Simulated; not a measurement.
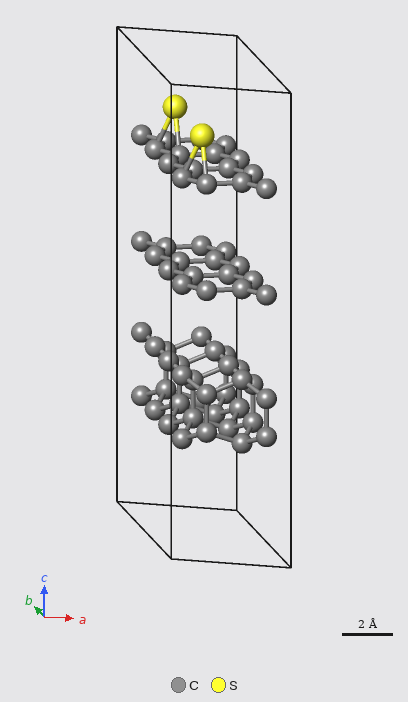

Figure 1. The input geometry (ball-and-stick view of the 1 × 2 repeat of the cell, with the vacuum cut short, seen slightly off an axis). An atom can appear more than once, as a periodic image.

# C32S: geometry relaxation (part 1 of 5)

- system: C32S (slab, 33 atoms in the cell)
- method: DFT PBE, scalar-relativistic, plane waves, PAW, PAW set soft_1, spin-polarised

The structure derives from an entry of the Crystallography Open Database. The input holds or restrains some coordinates. Forces given for the steps count only the free coordinates.

### Output
```
Engine: dft, x86_64-unknown-linux-gnu
Pseudopotentials: kind: paw
Pseudopotential: C, paw, valence charge 4, recommended cutoff 420 eV (normal), [file]
Pseudopotential: S, paw, valence charge 6, recommended cutoff 420 eV (normal), [file]
Functional definition: PBE
  parameter kappa = 0.804
  parameter beta = 0.06672455060314922
  exchange = pbe_x(kappa = kappa, mu = beta*pi^2/3)
  correlation = pbe_c(beta = beta)
Crystal: 33 atoms, lattice volume = 573.342 Å³
Basis set: ecut = 420 eV, 11313 PW (Γ), exchange–correlation on 72×72×360 points (8 copies of the dense FFT grid, shifted against one another)
Bands: 101, of which v1, the nominal top of the filled ones, is band 67 counted from 1 (66 counted from 0)
Symmetry: 1 space group operations
k-points: 20 of 36 (time reversal used)
Non-local potential: C, projectors of the file, l = 0: 2, l = 1: 2, l = 2: 1
Non-local potential: S, projectors of the file, l = 0: 2, l = 1: 2, l = 2: 1
PAW form: soft (Blöchl's): semilocal exchange-correlation on the pseudo side does not see the compensation charge
PAW one-centre angular grid: C, 110 points (default); XC on 64 Gauss nodes
PAW one-centre angular grid: S, 110 points (default); XC on 64 Gauss nodes
Starting moments: Σ|m| = 2 μB on 1 of 33 sites
Initial wavefunctions: pseudopotential atomic-orbital guess
Functional: x = pbe(κ = 0.804, μ = 0.2195149727645171), c = pbe(β = 0.06672455060314922)
```

Timing: a run of the PBE relaxation behind this (33 atoms in its input) needed 15 min of wall time on 4 threads of Arm Neoverse N1, with a peak memory of 2.5 GiB. Command: `dft run input.yaml --threads 4 --pin off --max-ram 12288MiB --backend cpu --events-out ev --progress --plain --runs-dir out`. The host was shared, so the time is rough. The program was a development build.
